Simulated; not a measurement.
Single-point calculation, with input and output: C2H8GaP (charge +1)

C2H8GaP (GaMe2(PH2)), charge +1, multiplicity 2, computed with UKS r2SCAN-D4/def2-TZVP.

The geometry comes from this level: PBE0-D4/def2-SVP.

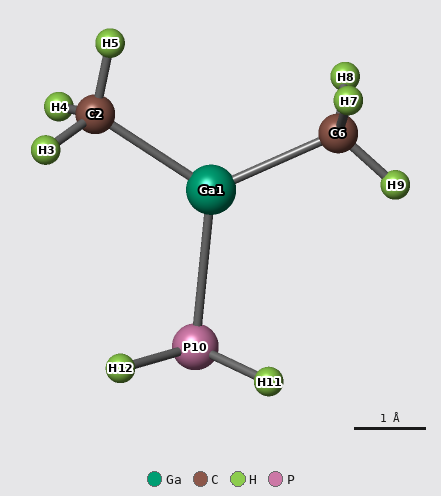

**Figure 1.** The structure as given in the input (ball-and-stick view, seen on its broad side; atoms are numbered from 1 in the order of the input). Sticks mark near contacts. Bond lengths as drawn: C–Ga 1.97 Å, C–H 1.10 Å, Ga–P 2.33 Å and H–P 1.43 Å.

The input
```yaml
crystal:
  periodic: [false, false, false]
  atoms:
    - {symbol: Ga, position_ang: [-0.068490, -0.084901, 0.106461]}
    - {symbol: C, position_ang: [1.899167, 0.009693, 0.194361]}
    - {symbol: H, position_ang: [2.361475, -0.763271, -0.439380]}
    - {symbol: H, position_ang: [2.227973, -0.185149, 1.229003]}
    - {symbol: H, position_ang: [2.286737, 0.993938, -0.107886]}
    - {symbol: C, position_ang: [-1.184724, 1.517339, -0.159926]}
    - {symbol: H, position_ang: [-0.907835, 2.017996, -1.102325]}
    - {symbol: H, position_ang: [-0.995615, 2.238819, 0.652643]}
    - {symbol: H, position_ang: [-2.261022, 1.296013, -0.184963]}
    - {symbol: P, position_ang: [-1.092735, -2.130523, 0.542669]}
    - {symbol: H, position_ang: [-2.076641, -2.003736, -0.485363]}
    - {symbol: H, position_ang: [-0.188270, -2.906218, -0.245295]}
basis:
  gaussian: {orbitals: def2-TZVP, initial_orbitals: start.molden}
total_charge: 1
magnetization: {spin_polarized: true, initial_magnetization: 1}
hamiltonian: {xc: r2scan, dispersion: d4}
scf: {omitted_lower_state_checks: [starts]}
output: {orbitals: {seedname: orbitals}}
```

Launched with:
```bash
dft run in.yaml --threads 4 --pin off --events-out ev --progress --plain --max-ram 3916MiB
```

Output
```
Functional definition: r2SCAN
  name "r2SCAN"
  cite "Furness, Kaplan, Ning, Perdew & Sun, J. Phys. Chem. Lett. 11, 8208 (2020) doi:10.1021/acs.jpclett.0c02405"
  cite "Furness, Kaplan, Ning, Perdew & Sun, J. Phys. Chem. Lett. 11, 9248 (2020) doi:10.1021/acs.jpclett.0c03077"
  parent r2scan
  parameter k0 = 0.174
  parameter k1 = 0.065
  parameter a1 = 4.9479
  exchange = r2scan_x(k0 = k0, k1 = k1, a1 = a1)
  correlation = r2scan_c
these checks for a lower state are left out or cut short: starts
1350 factors; their error is unknown
mean field evaluation 1: about -63861.8650 eV, gradient 5.4e0 eV
mean field evaluation 2: about -63861.9196 eV, gradient 8.7e-2 eV
mean field evaluation 4: about -63861.8842 eV, gradient 8.0e-4 eV
mean field evaluation 8: about -63861.8842 eV, gradient 1.9e-5 eV
mean field -63861.88421738 eV, -2346.8809578491 hartree, gradient 2.3e-5 eV, S^2 0.759832; 0 other end points of the search recorded, 0 dependent functions left out
reference -63861.88423319 eV, -2346.8809584299 hartree; 33, 32 occupied and 162, 163 virtual orbitals, 1350 factors
Total energy: -63861.93765533 eV, -2346.8829216573 hartree
Checks for a lower state left out: starts
```

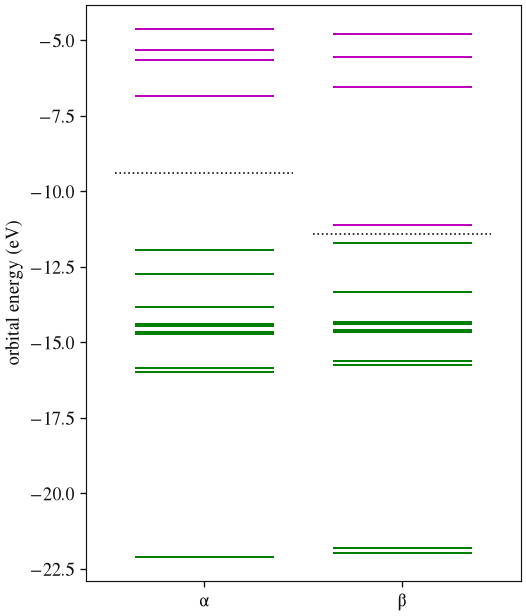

**Figure 2.** Orbital energies near the frontier for α and β spins; the dotted line parts filled from empty levels, and levels within 0.02 eV of each other stand side by side. α: highest filled −11.94 eV, lowest empty −6.84 eV, 5.10 eV apart; β: highest filled −11.73 eV, lowest empty −11.12 eV, 0.61 eV apart.

Summary

```tsv
quantity	value
outcome	converged
total energy	−63861.9377 eV
mean-field energy	−63861.8842 eV
dispersion energy	−0.0534 eV
⟨S²⟩	0.760
SCF solution under orbital rotations	stable
HOMO (either spin)	−11.73 eV
LUMO (either spin)	−11.12 eV
hardware	4 threads of Arm Neoverse V2, 23 GiB of memory available, shared host
wall time	9 s (CPU time 33 s)
peak memory	0.38 GiB
```
